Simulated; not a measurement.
# Thermal conductivity of PbS

Galena (PbS) in the cubic space group Fm3̄m, with a = 5.975 Å. r²SCAN force constants from the program, at the computed lattice constants; third-order terms from a 3 × 3 × 3 supercell, between atoms up to 4.4 Å apart, 17 × 17 × 17 phonon wavevectors.

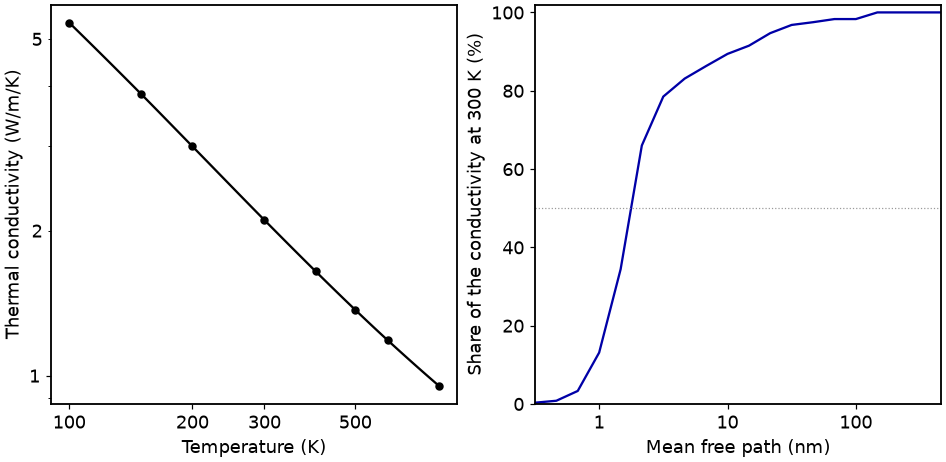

At 300 K the lattice conducts 2.1 W/m/K. From 300 K up the conductivity falls as T to the power −0.81, near but not exactly 1/T. In the relaxation-time approximation half of the heat at 300 K is carried by phonons with mean free paths under 1.8 nm. A film or grain of 2 nm would therefore conduct clearly worse than the bulk. Steps at the longest paths come from the finite mesh of wavevectors. Heat carried by coherences between modes is counted too, which can flatten the curve where phonons are strongly damped. Three-phonon scattering and scattering by natural isotopes are included, solved beyond the relaxation-time approximation. Four-phonon processes, which would lower the values, aren't included, nor are surfaces and defects, which limit real samples at low temperature.

The lowest polar modes of PbS at the zone centre depend strongly on volume, functional and k-points, so their values here are no measure of the real ones.

Measured cost: 2.6 min on 1 × NVIDIA GB200 (shared by up to 2 runs) with 18 threads of Arm Neoverse V2, shared host (finite-displacement phonons and thermal conductivity, r2SCAN, PbS, 2 atoms in the unit cell, k-mesh 6×6×6, cutoff 500 eV, q-mesh 6×6×6, third-order supercell 3×3×3, dense mesh 17×17×17).
